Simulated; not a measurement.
# Relaxation around Sb on the O site in ZnO

Sb on the O site in ZnO, a crystal with space group P6₃mc: charge state −1, in a supercell of 72 atoms. The atoms were relaxed with r²SCAN.

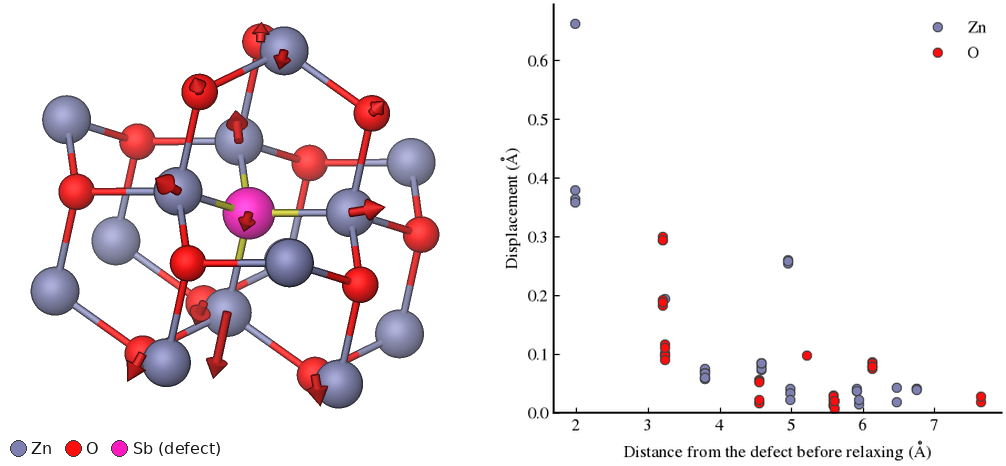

Left: the surroundings of the defect before relaxing, with arrows 2 times as long as the displacements. Right: how far each other atom moves.

The nearest neighbours of the Sb atom are four Zn. Their distance from it grows from 1.97 to 2.42 Å on average. Sb itself leaves the site's centre by 0.20 Å. The largest displacement of another atom is 0.66 Å; beyond 4.9 Å, half the shortest distance between a defect and its periodic image, no atom moves by more than 0.26 Å.

Run time: 5 min on 4 threads of Arm Neoverse V1, shared host (relaxation of atoms, r2SCAN, Zn36SbO35, 72 atoms, charge -1, k-mesh 1×1×1, cutoff 500 eV).
